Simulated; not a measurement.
# B2N3O: what a guessed cell relaxes into, part 3 of 3

The task: take a trial cell of B2N3O to zero force and stress.

DFT PBE, scalar-relativistic, plane waves, PAW. Earlier steps stand in the parts before.

## (6) Relaxation on the finer mesh

The end of the coarse run is made exact in the group found at a tolerance of 0.06 Å and reduced to its primitive cell.

Contents of input.yaml:

```yaml
crystal:
  lattice:
    - [3.2808467143, 0.0, 0.0]
    - [-1.6404233571, 2.8412966005, 0.0]
    - [0.0, 0.0, 5.3844224212]
  atoms:
    - { symbol: B, position: [0.0, 0.0, 0.1602148427] }
    - { symbol: B, position: [0.0, 0.0, 0.8397851573] }
    - { symbol: "N", position: [0.3333333333, 0.6666666667, 0.5] }
    - { symbol: "N", position: [0.6666666667, 0.3333333333, 0.0] }
    - { symbol: "N", position: [0.6666666667, 0.3333333333, 0.5] }
    - { symbol: O, position: [0.3333333333, 0.6666666667, 0.0] }
basis:
  ecutwfc: 420
kpoints:
  mp_grid: { grid: [12, 12, 8] }
hamiltonian:
  xc: pbe
scf:
  occupations: { method: gaussian, width: 0.1 }
output:
  forces: true
  stress: true
  eigenvalues: true
  write_density: true
  write_potential: true
  elf: true
  volumetric_format: npy
relax:
  adjacent_minimum: "off"
  f_tol: 0.01
  max_steps: 80
  cell: { stress_tol: 0.05 }
```

Command:

```sh
> dft run input.yaml --threads 1 --pin off --max-ram 2560MiB --backend cpu --events-out ev --progress --plain --runs-dir out
```

Output:

```text
Warning: RAYON_NUM_THREADS=1 ignored (pool sized by the plan → 1); use --threads N
Engine: dft, x86_64-unknown-linux-gnu
Pseudopotentials: kind: paw
Pseudopotential: B, paw, valence charge 3, recommended cutoff 420 eV (normal), B.paw
Pseudopotential: N, paw, valence charge 5, recommended cutoff 420 eV (normal), N.paw
Pseudopotential: O, paw, valence charge 6, recommended cutoff 420 eV (normal), O.paw
Functional definition: PBE
  parameter kappa = 0.804
  parameter beta = 0.06672455060314922
  exchange = pbe_x(kappa = kappa, mu = beta*pi^2/3)
  correlation = pbe_c(beta = beta)
Crystal: 6 atoms, lattice volume = 50.193 Å³
Basis set: ecut = 420 eV, 989 PW (Γ), exchange–correlation on 48×48×72 points (8 copies of the dense FFT grid, shifted against one another)
Bands: 20, of which v1, the nominal top of the filled ones, is band 14 counted from 1 (13 counted from 0)
Symmetry: 12 space group operations
Space group: P-6m2 (ITA 187), of the structure as read, at distance tolerance 3.7e-5 Å
k-points: 95 of 1152 (time reversal used)
Non-local potential: B, projectors of the file, l = 0: 2, l = 1: 2, l = 2: 1
Non-local potential: N, projectors of the file, l = 0: 2, l = 1: 2, l = 2: 1
Non-local potential: O, projectors of the file, l = 0: 2, l = 1: 2, l = 2: 1
PAW form: soft (Blöchl's): semilocal exchange-correlation on the pseudo side does not see the compensation charge
PAW one-centre angular grid: B, 110 points (default); XC on 64 Gauss nodes
PAW one-centre angular grid: N, 110 points (default); XC on 64 Gauss nodes
PAW one-centre angular grid: O, 110 points (default); XC on 64 Gauss nodes
Initial density: superposition of atomic densities (neutral atoms: chi_scale 0, normalization atom), corrected by the library's trained network
Initial wavefunctions: pseudopotential atomic-orbital guess
Functional: x = pbe(κ = 0.804, μ = 0.2195149727645171), c = pbe(β = 0.06672455060314922)
SCF iter   1: F=—  HF=-2010.540541 eV  |F-HF|=—  |Δ(HF+E_count)|=         —  Δρ=2.10e-2  dr2=2.83e-1  ethr=1.77e-3  ⟨swp⟩=5.0  Hψ=7921  notcnv=0
preconditioner: auto → Kerker (q_TF=auto, 2.460 Å⁻¹)  [metal: Δε(μ)=0.012 eV  Ē_g=10.025 eV  σ=0.100 eV  W_gap=0.07  n_scr=10 (ndim 8)  ℏωp=27.2 eV  f_vac=0.000  D(μ)=3.74/eV (n_scr^D=36)]
SCF iter   2: F=—  HF=-2010.513350 eV  |F-HF|=—  |Δ(HF+E_count)|=   2.72e-2  Δρ=9.05e-3  dr2=7.08e-2  ethr=1.05e-3  ⟨swp⟩=1.0  Hψ=2660  notcnv=0
SCF iter   3: F=—  HF=-2010.505957 eV  |F-HF|=—  |Δ(HF+E_count)|=   7.39e-3  Δρ=1.55e-3  dr2=1.86e-3  ethr=2.62e-4  ⟨swp⟩=1.0  Hψ=1766  notcnv=0
SCF iter   4: F=—  HF=-2010.505667 eV  |F-HF|=—  |Δ(HF+E_count)|=   2.90e-4  Δρ=3.04e-4  dr2=1.42e-4  ethr=6.88e-6  ⟨swp⟩=1.5  Hψ=2249  notcnv=0
SCF iter   5: F=—  HF=-2010.505653 eV  |F-HF|=—  |Δ(HF+E_count)|=   1.35e-5  Δρ=8.60e-5  dr2=5.93e-6  ethr=5.25e-7  ⟨swp⟩=1.0  Hψ=1767  notcnv=0
SCF iter   6: F=—  HF=-2010.505378 eV  |F-HF|=—  |Δ(HF+E_count)|=   2.75e-4  Δρ=2.17e-5  dr2=2.94e-7  ethr=2.20e-8  ⟨swp⟩=2.2  Hψ=2740  notcnv=0  defer=18
SCF iter   7: F=-2010.505379 eV  HF=-2010.505379 eV  |F-HF|=2.57e-9  |Δ(HF+E_count)|=   6.77e-8  Δρ=5.86e-6  dr2=1.95e-8  ethr=3.70e-10  ⟨swp⟩=10.7  Hψ=11544  notcnv=0
SCF 1 converged in 7 iterations: F = -2010.505379 eV  dr2 = 1.95e-8
relax step   1: F+E_penalty+E_count = -2010.50537851 eV  Δ(F+E_penalty+E_count) = +0.000e0 eV  max|allowed force component| = 1.722e-1 eV/Å  Δτ_max = 0.0000 Å  P = +0.528 GPa  Ω = 50.193 Å³  (7 SCF iters, dr2 threshold 1.00e-7 eV, accepted)
Crystal: 6 atoms, lattice volume = 50.089 Å³
Initial density: handed on by an earlier stage of this run
Initial wavefunctions: those handed on with the density
iter 1 solved again at ethr=5.49e-6 eV; its pass at ethr=3.10e-3 eV (dr2=1.48e-3 eV) is discarded
SCF iter   1: F=—  HF=-2010.507542 eV  |F-HF|=—  |Δ(HF+E_count)|=         —  Δρ=1.17e-3  dr2=1.48e-3  ethr=5.49e-6  ⟨swp⟩=2.1  Hψ=9787  notcnv=0
preconditioner: auto → Kerker (q_TF=auto, 2.461 Å⁻¹)  [metal: Δε(μ)=0.005 eV  Ē_g=10.036 eV  σ=0.100 eV  W_gap=0.03  n_scr=10 (ndim 8)  ℏωp=27.3 eV  f_vac=0.000  D(μ)=3.64/eV (n_scr^D=36)]
SCF iter   2: F=—  HF=-2010.507449 eV  |F-HF|=—  |Δ(HF+E_count)|=   9.34e-5  Δρ=5.10e-4  dr2=3.56e-4  ethr=5.49e-6  ⟨swp⟩=1.0  Hψ=1900  notcnv=0
SCF iter   3: F=—  HF=-2010.507156 eV  |F-HF|=—  |Δ(HF+E_count)|=   2.93e-4  Δρ=9.85e-5  dr2=1.26e-5  ethr=1.32e-6  ⟨swp⟩=1.0  Hψ=1900  notcnv=0
SCF iter   4: F=—  HF=-2010.507154 eV  |F-HF|=—  |Δ(HF+E_count)|=   1.91e-6  Δρ=3.00e-5  dr2=6.07e-7  ethr=4.66e-8  ⟨swp⟩=1.0  Hψ=1900  notcnv=0
iter 5 did not close the SCF: its close was put off for the readings that it lacked (scf_convergence_deferred on its scf_iter line)
SCF iter   5: F=-2010.507154 eV  HF=-2010.507154 eV  |F-HF|=7.99e-9  |Δ(HF+E_count)|=   9.02e-8  Δρ=8.10e-6  dr2=4.25e-8  ethr=2.25e-9  ⟨swp⟩=2.3  Hψ=2616  notcnv=0
SCF iter   6: F=-2010.507154 eV  HF=-2010.507154 eV  |F-HF|=2.85e-10  |Δ(HF+E_count)|=  3.52e-11  Δρ=2.14e-6  dr2=2.26e-9  ethr=1.57e-10  ⟨swp⟩=5.1  Hψ=10055  notcnv=0
SCF 2 converged in 6 iterations: F = -2010.507154 eV  dr2 = 2.26e-9
relax step   2: F+E_penalty+E_count = -2010.50715355 eV  Δ(F+E_penalty+E_count) = -1.775e-3 eV  max|allowed force component| = 1.270e-1 eV/Å  Δτ_max = 0.0054 Å  P = +0.419 GPa  Ω = 50.089 Å³  energy of the carried Pulay correction = +4.650e-4 eV  (6 SCF iters, dr2 threshold 6.00e-7 eV, accepted)
Crystal: 6 atoms, lattice volume = 50.079 Å³
iter 1 solved again at ethr=4.23e-5 eV; its pass at ethr=3.10e-3 eV (dr2=1.14e-2 eV) is discarded
SCF iter   1: F=—  HF=-2010.509875 eV  |F-HF|=—  |Δ(HF+E_count)|=         —  Δρ=3.11e-3  dr2=1.14e-2  ethr=4.23e-5  ⟨swp⟩=1.0  Hψ=8673  notcnv=0
preconditioner: auto → Kerker (q_TF=auto, 2.461 Å⁻¹)  [metal: Δε(μ)=0.013 eV  Ē_g=10.014 eV  σ=0.100 eV  W_gap=0.07  n_scr=10 (ndim 8)  ℏωp=27.3 eV  f_vac=0.000  D(μ)=3.80/eV (n_scr^D=36)]
SCF iter   2: F=—  HF=-2010.508986 eV  |F-HF|=—  |Δ(HF+E_count)|=   8.89e-4  Δρ=1.35e-3  dr2=2.73e-3  ethr=4.23e-5  ⟨swp⟩=1.0  Hψ=1900  notcnv=0
SCF iter   3: F=—  HF=-2010.508688 eV  |F-HF|=—  |Δ(HF+E_count)|=   2.98e-4  Δρ=2.50e-4  dr2=7.34e-5  ethr=1.01e-5  ⟨swp⟩=1.0  Hψ=1900  notcnv=0
SCF iter   4: F=—  HF=-2010.508423 eV  |F-HF|=—  |Δ(HF+E_count)|=   2.64e-4  Δρ=6.00e-5  dr2=2.61e-6  ethr=2.72e-7  ⟨swp⟩=1.0  Hψ=1901  notcnv=0
iter 5 did not close the SCF: its close was put off for the readings that it lacked (scf_convergence_deferred on its scf_iter line)
SCF iter   5: F=-2010.508423 eV  HF=-2010.508423 eV  |F-HF|=2.02e-8  |Δ(HF+E_count)|=   2.24e-7  Δρ=1.28e-5  dr2=1.23e-7  ethr=9.66e-9  ⟨swp⟩=1.9  Hψ=2730  notcnv=0
SCF iter   6: F=-2010.508423 eV  HF=-2010.508423 eV  |F-HF|=2.21e-9  |Δ(HF+E_count)|=   1.22e-8  Δρ=4.16e-6  dr2=1.04e-8  ethr=4.56e-10  ⟨swp⟩=5.8  Hψ=10435  notcnv=0
the search or the solves at the SCF's close seem to have found levels that the self-consistency loop had missed (the run counts 1). By its estimate they hold under 1e-12 electrons; where the run keeps them, the occupations were computed again with them
SCF 3 converged in 6 iterations: F = -2010.508423 eV  dr2 = 1.04e-8
relax step   3: F+E_penalty+E_count = -2010.50842318 eV  Δ(F+E_penalty+E_count) = -1.270e-3 eV  max|allowed force component| = 4.008e-5 eV/Å  Δτ_max = 0.0103 Å  P = -0.183 GPa  Ω = 50.079 Å³  energy of the carried Pulay correction = +5.126e-4 eV  (6 SCF iters, dr2 threshold 6.00e-7 eV, accepted)
[... 12 lines left out ...]
relax step   4: F+E_penalty+E_count = -2010.50912547 eV  Δ(F+E_penalty+E_count) = -7.023e-4 eV  max|allowed force component| = 1.089e-3 eV/Å  Δτ_max = 0.0021 Å  P = +0.096 GPa  Ω = 49.930 Å³  energy of the carried Pulay correction = +1.179e-3 eV  (6 SCF iters, dr2 threshold 9.80e-8 eV, accepted)
[... 12 lines left out ...]
relax step   5: F+E_penalty+E_count = -2010.50891615 eV  Δ(F+E_penalty+E_count) = +2.093e-4 eV  max|allowed force component| = 1.403e-4 eV/Å  Δτ_max = 0.0007 Å  P = +0.001 GPa  Ω = 49.980 Å³  energy of the carried Pulay correction = +9.554e-4 eV  (6 SCF iters, accepted)
[... 11 lines left out ...]
relax step   6: F+E_penalty+E_count = -2010.50759248 eV  Δ(F+E_penalty+E_count) = +1.324e-3 eV  max|allowed force component| = 1.582e-4 eV/Å  Δτ_max = 0.0000 Å  P = -0.034 GPa  Ω = 49.980 Å³  stress off target by 9.12e-2 GPa  SCF on the basis re-selected at this cell (its energy is not comparable with the rows above)  (6 SCF iters)
[... 12 lines left out ...]
relax step   7: F+E_penalty+E_count = -2010.50742155 eV  Δ(F+E_penalty+E_count) = +1.709e-4 eV  max|allowed force component| = 8.798e-4 eV/Å  Δτ_max = 0.0009 Å  P = -0.005 GPa  Ω = 50.006 Å³  energy of the carried Pulay correction = -1.952e-4 eV  (6 SCF iters, dr2 threshold 2.08e-8 eV, accepted)
iter 1 solved again at ethr=1.92e-8 eV; its pass at ethr=3.10e-3 eV (dr2=5.18e-6 eV) is discarded
SCF iter   1: F=—  HF=-2010.507885 eV  |F-HF|=—  |Δ(HF+E_count)|=         —  Δρ=1.09e-5  dr2=1.42e-8  ethr=1.92e-8  ⟨swp⟩=3.3  Hψ=13452  notcnv=0
preconditioner: auto → Kerker (q_TF=auto, 2.462 Å⁻¹)  [metal: Δε(μ)=0.035 eV  Ē_g=10.027 eV  σ=0.100 eV  W_gap=0.19  n_scr=10 (ndim 8)  ℏωp=27.3 eV  f_vac=0.000  D(μ)=3.68/eV (n_scr^D=36)]
SCF iter   2: F=—  HF=-2010.507631 eV  |F-HF|=—  |Δ(HF+E_count)|=   2.53e-4  Δρ=5.32e-6  dr2=4.01e-9  ethr=5.26e-11  ⟨swp⟩=3.2  Hψ=4073  notcnv=0
SCF iter   3: F=—  HF=-2010.507631 eV  |F-HF|=—  |Δ(HF+E_count)|=   7.59e-9  Δρ=2.92e-6  dr2=1.25e-9  ethr=1.49e-11  ⟨swp⟩=1.0  Hψ=1900  notcnv=0
iter 4 did not close the SCF: its close was put off for the readings that it lacked (scf_convergence_deferred on its scf_iter line)
SCF iter   4: F=-2010.507631 eV  HF=-2010.507631 eV  |F-HF|=2.27e-13  |Δ(HF+E_count)|=   3.42e-9  Δρ=1.97e-7  dr2=1.75e-11  ethr=4.61e-12  ⟨swp⟩=2.5  Hψ=3321  notcnv=0
iter 5 did not close the SCF: its close was put off for the readings that it lacked (scf_convergence_deferred on its scf_iter line)
SCF iter   5: F=-2010.507631 eV  HF=-2010.507631 eV  |F-HF|=2.27e-13  |Δ(HF+E_count)|=  5.68e-12  Δρ=7.37e-8  dr2=2.37e-12  ethr=1.00e-12  ⟨swp⟩=1.0  Hψ=1900  notcnv=0
iter 6 did not close the SCF: its close was put off for the readings that it lacked (scf_convergence_deferred on its scf_iter line)
SCF iter   6: F=-2010.507631 eV  HF=-2010.507631 eV  |F-HF|=2.27e-13  |Δ(HF+E_count)|=  1.36e-12  Δρ=2.01e-8  dr2=1.23e-13  ethr=1.00e-12  ⟨swp⟩=1.0  Hψ=1900  notcnv=0
iter 7 did not close the SCF: its close was put off for the readings that it lacked (scf_convergence_deferred on its scf_iter line)
SCF iter   7: F=-2010.507631 eV  HF=-2010.507631 eV  |F-HF|=4.55e-13  |Δ(HF+E_count)|=    0.00e0  Δρ=7.94e-9  dr2=1.96e-14  ethr=1.00e-12  ⟨swp⟩=1.0  Hψ=1900  notcnv=0
SCF iter   8: F=-2010.507631 eV  HF=-2010.507631 eV  |F-HF|=0.00e0  |Δ(HF+E_count)|=  2.27e-13  Δρ=9.67e-10  dr2=5.68e-16  ethr=1.00e-12  ⟨swp⟩=2.0  Hψ=5466  notcnv=0
SCF 8 converged in 8 iterations: F = -2010.507631 eV  dr2 = 5.68e-16
relax step   8: F+E_penalty+E_count = -2010.50763125 eV  Δ(F+E_penalty+E_count) = -2.097e-4 eV  max|allowed force component| = 8.547e-4 eV/Å  Δτ_max = 0.0000 Å  P = -0.002 GPa  Ω = 50.006 Å³  stress off target by 2.34e-2 GPa  SCF on the basis re-selected at this cell (its energy is not comparable with the rows above)  (8 SCF iters)
basis re-selected at this cell: Δ(F+E_penalty+E_count) = -2.097e-4 eV, ΔP = +0.003 GPa vs the last step (what re-selecting the basis moved, of the pressure what is left beyond the Pulay correction that the steps carried, after the strain that the cell walked since its last selection, with what the two solves' SCF thresholds leave and, on support functions, any second-order correction that the steps lacked; it is no measure of the basis error at this ecutwfc). This SCF's stress stands 2.34e-2 GPa from its target on what of the cell is left free (relax.cell.stress_tol is 5.00e-2 GPa) and its largest allowed force component is 8.55e-4 eV/Å (relax.f_tol is 1.00e-2 eV/Å): within both
SCF converged after 8 iterations
Free energy (F): -2010.507631 eV
Harris-Foulkes:  -2010.507631 eV  (|F-HF|=0.00e0)
Internal energy: -2010.489214 eV  (E = F + TS)
E sigma→0 (E₀):  -2010.498422 eV
Entropy (-TS):   -0.018418 eV (-3.070 meV/atom)
Fermi energy:    7.446109 eV
--- Per-component energies (eV) ---
  E_band       = -5.010708
  E_kinetic    = 612.694682
  E_local      = -908.298468  (includes V_loc(G=0)·N_el)
  E_nonlocal   = 218.582673
  E_hartree    = 272.141319
  E_xc         = -306.031743
  E_vxc        = -383.483327  (∫ρ·V_xc dr)
  E_paw        = -688.436858  (= ΣΔE_a)
  E_vpaw       = -88.791365  (= ΣTr[D̂ρ^β])
  E_aug_tail   = 0.002459  (compensation charges beyond the density's cutoff)
  E_ewald      = -1211.143277
  E_smearing   = -0.018418  (= −TS)
  E_closure    = -0.000000  (closes the sum)
  Σ components = -2010.507631   (vs F -2010.507631, Δ=0.00e0)
--- Forces (eV/Å), atoms counted from 1 ---
  atom   1  B     -0.00000000    -0.00000000     0.00085473
  atom   2  B      0.00000000    -0.00000000    -0.00085473
  atom   3  N      0.00000000     0.00000000    -0.00000000
  atom   4  N      0.00000000     0.00000000     0.00000000
  atom   5  N     -0.00000000     0.00000000     0.00000000
  atom   6  O      0.00000000    -0.00000000     0.00000000
  max |Σ_I F_I| component: 3.83e-16 eV/Å
--- Stress (GPa, compression-positive) ---
       -0.015252       0.000000       0.000000
        0.000000      -0.015252      -0.000000
        0.000000      -0.000000       0.023369
  P = ⅓ Tr σ = -0.0024 GPa (-0.024 kbar)
--- Band table (eV; the first three rows and the last of 95) ---
  k-point 0: bands = ["-14.2535", "-9.8948", "-4.5462", "-1.6263", "-0.7567", "1.2187", "1.2187", "3.3533", "3.3533", "3.9131", "4.0243", "4.0243", "4.5483", "6.8395", "7.3720", "9.0475", "9.0475", "9.2645", "10.5717", "12.2082"]
  k-point 1: bands = ["-14.2480", "-9.9196", "-4.5547", "-1.4634", "-0.7652", "1.2230", "1.2230", "3.3480", "3.3480", "3.7326", "4.0306", "4.0306", "4.3576", "6.7739", "7.7515", "8.9779", "8.9779", "9.2206", "10.5340", "12.3241"]
  k-point 2: bands = ["-14.2346", "-9.9786", "-4.5724", "-1.0094", "-0.7856", "1.2328", "1.2328", "3.0307", "3.3341", "3.3341", "4.0461", "4.0461", "4.2153", "6.8227", "8.3539", "8.8230", "8.8230", "9.1072", "10.4378", "12.6044"]
  k-point 94: bands = ["-12.2911", "-8.2341", "-6.7747", "-6.6985", "-4.6240", "-0.0460", "2.8777", "3.9968", "4.2185", "4.6635", "5.3882", "5.8415", "6.5691", "6.6853", "7.7261", "8.1037", "8.1794", "10.6910", "12.7816", "12.9570"]
--- Relaxed structure (6 steps of the walk, 6 accepted, 2 SCFs on fresh bases) ---
  F+E_penalty+E_count = -2010.50763125 eV   max|allowed force component| = 8.547e-4 eV/Å   (the final SCF, on the basis selected at the relaxed cell)
  cell:  # Å, volume = 50.0064 Å³
    - [3.2845772513965334, -2.8900455063617863e-11, 0.0]
    - [-1.6422886256732383, 2.8445273404163145, 0.0]
    - [0.0, 0.0, 5.352246923600654]
  atoms:
    - { symbol: B, position: [-2.1609041285349943e-32, 3.795875335922215e-33, 0.16322790567771184] }
    - { symbol: B, position: [-3.482465424508244e-33, 1.5002745376143964e-32, 0.8367720943222883] }
    - { symbol: N, position: [0.3333333333333333, 0.6666666666666666, 0.5] }
    - { symbol: N, position: [0.6666666666666666, 0.3333333333333333, 7.047566678198248e-20] }
    - { symbol: N, position: [0.6666666666666666, 0.3333333333333333, 0.5] }
    - { symbol: O, position: [0.3333333333333333, 0.6666666666666666, 7.047566678198248e-20] }
```

It took 2 min on 1 thread of Intel Xeon at 2.70GHz, shared host; peak memory 0.43 GiB.

The steps of the relaxation:

```
step  energy from step 1 (eV/cell)  largest force component (eV/Å)  pressure (GPa)  volume (Å³)
   1                        0.0000                          0.1722            0.53        50.19
   2                       -0.0018                          0.1270            0.42        50.09
   3                       -0.0030                          0.0000           -0.18        50.08
   4                       -0.0037                          0.0011            0.10        49.93
   5                       -0.0035                          0.0001            0.00        49.98
   6                       -0.0022                          0.0002           -0.03        49.98
   7                       -0.0020                          0.0009           -0.01        50.01
   8                       -0.0023                          0.0009            0.00        50.01
```

Step 1 is the start. Steps 6, 8 each repeat the geometry before them on a plane-wave basis chosen anew, so the energy can jump there without any move.

|  | before | after | change |
| --- | --- | --- | --- |
| a (Å) | 3.281 | 3.285 | +0.1 % |
| b (Å) | 3.281 | 3.285 | +0.1 % |
| c (Å) | 5.384 | 5.352 | -0.6 % |
| volume (Å³/atom) | 8.37 | 8.33 | -0.4 % |
| shortest distance (Å) | 1.725 | 1.747 | +1.3 % |
| space group (0.01 Å) | P-6m2 | P-6m2 | same |

The run keeps the 12 symmetry operations of the start, so it could not have lowered the symmetry.

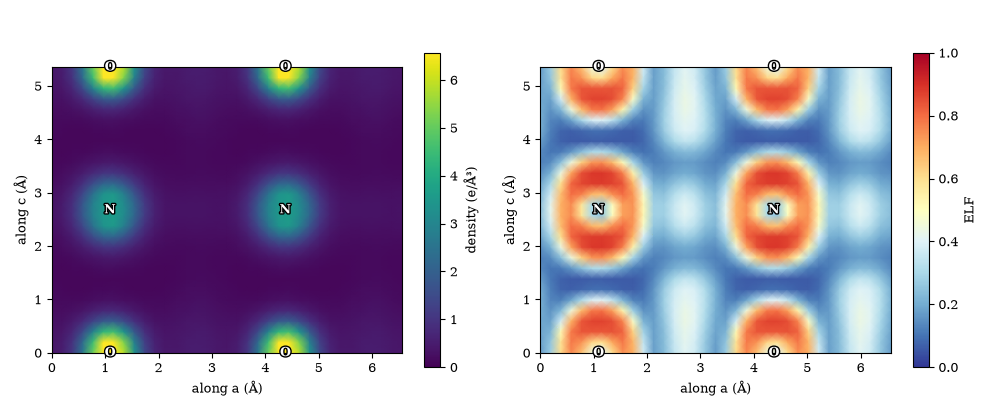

Density (left) and ELF (right) in a lattice plane of the grid's cell (edges 3.28 and 5.35 Å, at 0.667 of the third edge), which holds N and O. Only atoms in the plane are labelled; the density scale stops at 6.57 e/Å³. Both are smooth fields of the valence electrons: close to the nuclei they are not physical.

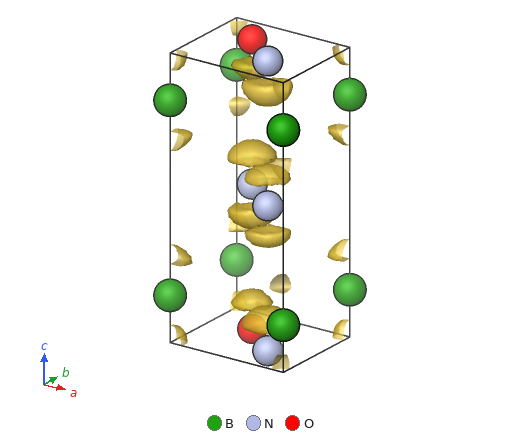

Surface of ELF = 0.84, drawn in one cell.

Outside the cores ELF peaks at 0.92 on the B–B line, 0.9 Å from B; 0.90 beside N, off the lines to its neighbours, 0.6 Å from N; 0.88 beside B, off the lines to its neighbours, 0.7 Å from B.

## (7) Changed: mp_grid.shift [0.5, 0.5, 0.5]

Contents of input.yaml:

```yaml
crystal:
  lattice:
    - [3.2845772514, 0.0, 0.0]
    - [-1.6422886257, 2.8445273404, 0.0]
    - [0.0, 0.0, 5.3522469236]
  atoms:
    - { symbol: B, position: [0.0, 0.0, 0.1632279057] }
    - { symbol: B, position: [0.0, 0.0, 0.8367720943] }
    - { symbol: "N", position: [0.3333333333, 0.6666666667, 0.5] }
    - { symbol: "N", position: [0.6666666667, 0.3333333333, 0.0] }
    - { symbol: "N", position: [0.6666666667, 0.3333333333, 0.5] }
    - { symbol: O, position: [0.3333333333, 0.6666666667, 0.0] }
basis:
  ecutwfc: 420
kpoints:
  mp_grid: { grid: [12, 12, 8], shift: [0.5, 0.5, 0.5] }
hamiltonian:
  xc: pbe
scf:
  occupations: { method: gaussian, width: 0.1 }
output:
  forces: true
  eigenvalues: true
  stress: true
```

Command:

```sh
> dft run input.yaml --threads 1 --pin off --max-ram 2560MiB --backend cpu --events-out ev --progress --plain --runs-dir out
```

Output, cut to the lines that bear on the results:

```text
Warning: crystal.symmetry: narrowed to the stabiliser of the k-point mesh — unitary ops 12 → 4; excluded 8 operations that carry a point of the 12×12×8 mesh (shift [0.5, 0.5, 0.5]) off the mesh (the run samples exactly the mesh kpoints.mp_grid names, as under crystal.symmetry.detect: [...]
Warning: RAYON_NUM_THREADS=1 ignored (pool sized by the plan → 1); use --threads N
[...]
[... 3 set-up lines as earlier in the session ...]
[...]
  atom   4  N     -0.18748739     0.10824589     0.00000000
  atom   5  N      0.01382123    -0.00797969     0.00000000
  atom   6  O      0.12000806    -0.06928668     0.00000000
[...]
--- Stress (GPa, compression-positive) ---
       -1.469378       0.445353       0.000000
        0.445353      -0.955129       0.000000
        0.000000       0.000000       0.431484
  P = ⅓ Tr σ = -0.6643 GPa (-6.643 kbar)
--- Band table (eV; the first three rows and the last of 168) ---
  k-point 0: bands = ["-14.1886", "-9.8457", "-4.7389", "-1.5092", "-1.0696", "0.9235", "1.2075", "3.0139", "3.2585", "3.5808", "4.3766", "4.4754", "5.3109", "6.7208", "7.3266", "9.1743", "9.1773", "9.2429", "10.2072", "12.1561"]
[...]
```

It took 12 s on 1 thread of Intel Xeon at 2.70GHz, shared host; peak memory 0.46 GiB.

```tsv
run	ending	energy change	pressure (GPa)	gap (eV)	force (eV/Å)	cycles	time
step 6	converged	0	0.0	0.00	0.00	-	2 min
variant	converged	-2.9 meV/atom	-0.7	0.00	0.22	7	12 s
```

Changing the k-point mesh moves the energy by -2.9 meV/atom, and the pressure goes from 0.0 to -0.7 GPa and the largest force goes from 0.00 to 0.22 eV/Å. Sampling errors of the energy have no fixed sign.

## (8) Outcome

This closing draws on all 3 parts. Changes of volume or cell count from the first structure of part 1.

| quantity | value |
| --- | --- |
| symmetry at the end (tolerance 0.05 Å) | space group P-6m2 (No. 187) |
| conventional cell | a = 3.285 Å, b = 3.285 Å, c = 5.352 Å, α = 90.00°, β = 90.00°, γ = 120.00° |
| volume | 8.33 Å³/atom |
| energy over the elements (uncorrected; H, N, O, F and Cl as molecules) | +3.06 eV/atom |
| gap on the mesh | none (metal) |

What this shows: The space group P-6m2 (No. 187) is kept, and the volume per atom shrinks by 13.8 % from the first guess. The formation energy is positive, so the separate elements lie lower. No finished test with a distortion of lower symmetry is shown, so the end may be a saddle point. A spin-polarised run here lost its starting moments, which speaks against magnetism, though one start doesn't rule it out. Other magnetic orders were not searched.
